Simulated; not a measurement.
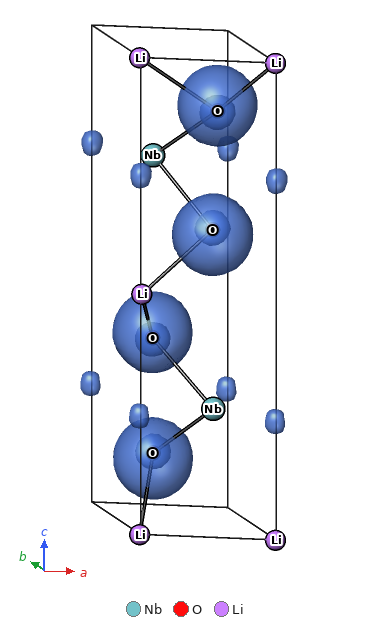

LiNbO2. Isosurface of the ELF at 0.7 (blue), seen at an oblique angle. Only the valence region is drawn (cores and ρ < 0.01 e/Å³ removed). Sticks mark near contacts.

Space group P1; changed on purpose from its base cell (atoms moved at random by about 0.05 A); not relaxed (largest force 1.9 eV/Å).

Level of theory: Kohn-Sham DFT of a periodic cell, PBEsol, built-in PAW.

Core electrons are frozen (PAW), and the valence fields are smoothed inside the atomic spheres.

Input

```
crystal:
  lattice:
    - [2.921, 0.0, 0.0]
    - [-1.4605, 2.5296602045, 0.0]
    - [0.0, 0.0, 10.459]
  atoms:
    - { symbol: Nb, position: [0.655389, 0.334104, 0.248108] }
    - { symbol: Nb, position: [0.331046, 0.664662, 0.75336] }
    - { symbol: O, position: [0.687576, 0.334923, 0.873203] }
    - { symbol: O, position: [0.327142, 0.665847, 0.37098] }
    - { symbol: O, position: [0.646988, 0.326099, 0.624199] }
    - { symbol: O, position: [0.334559, 0.674371, 0.12896] }
    - { symbol: Li, position: [0.016794, 0.021363, 0.502209] }
    - { symbol: Li, position: [-0.001036, 0.016136, -0.001834] }
hamiltonian:
  xc: pbesol
  pseudopotentials: { kind: paw }
kpoints:
  mp_grid: { grid: [10, 10, 3] }
scf:
  occupations: { method: fermi_dirac, width: 0.05 }
output:
  forces: true
  stress: true
  eigenvalues: true
  write_density: true
  write_potential: true
  elf: true
  volumetric_format: npy
```

Command:

```sh
dft run input.yaml --threads 4 --pin off --max-ram 11264MiB --backend cpu --events-out ev --progress --plain --runs-dir out
```

Below, planes, directions and counts refer to the conventional cell (a = 2.92 Å, b = 2.92 Å, c = 10.46 Å, α = 90.00°, β = 90.00°, γ = 120.00°).

Describe the localisation domains.

At this value the surface marks out four regions wrapped around O (the valence shell of each) and two pockets between the atoms, centred on no nucleus (multi-centre or interstitial), counted in one cell of 8 atoms. Regions shared between cells count once. Along the contacts the grid gives the following. Li–O (2.04 Å): the ELF peaks at about 0.85 in the valence shell of O, 0.6 Å from its nucleus, and falls to about 0 next to Li; a closed-shell, largely ionic contact. Nb–O (2.05 Å): the ELF peaks at about 0.80 in the valence shell of O, 0.6 Å from its nucleus, and drops to about 0.20 between the two atoms; no shared electron pair shows on this line.

Does the calculation make it a metal, or give it a gap?

It is gapped, with a Kohn–Sham gap of 0.97 eV on the k-point mesh, an upper bound to the gap of this method.

Run time: the PBEsol single point behind this (8 atoms in its input) took 7.2 s of wall time on 4 threads of Intel Xeon Platinum 8488C (Sapphire Rapids), with a peak memory of 0.67 GiB. The host was shared, so the time is rough. The program was a development build.
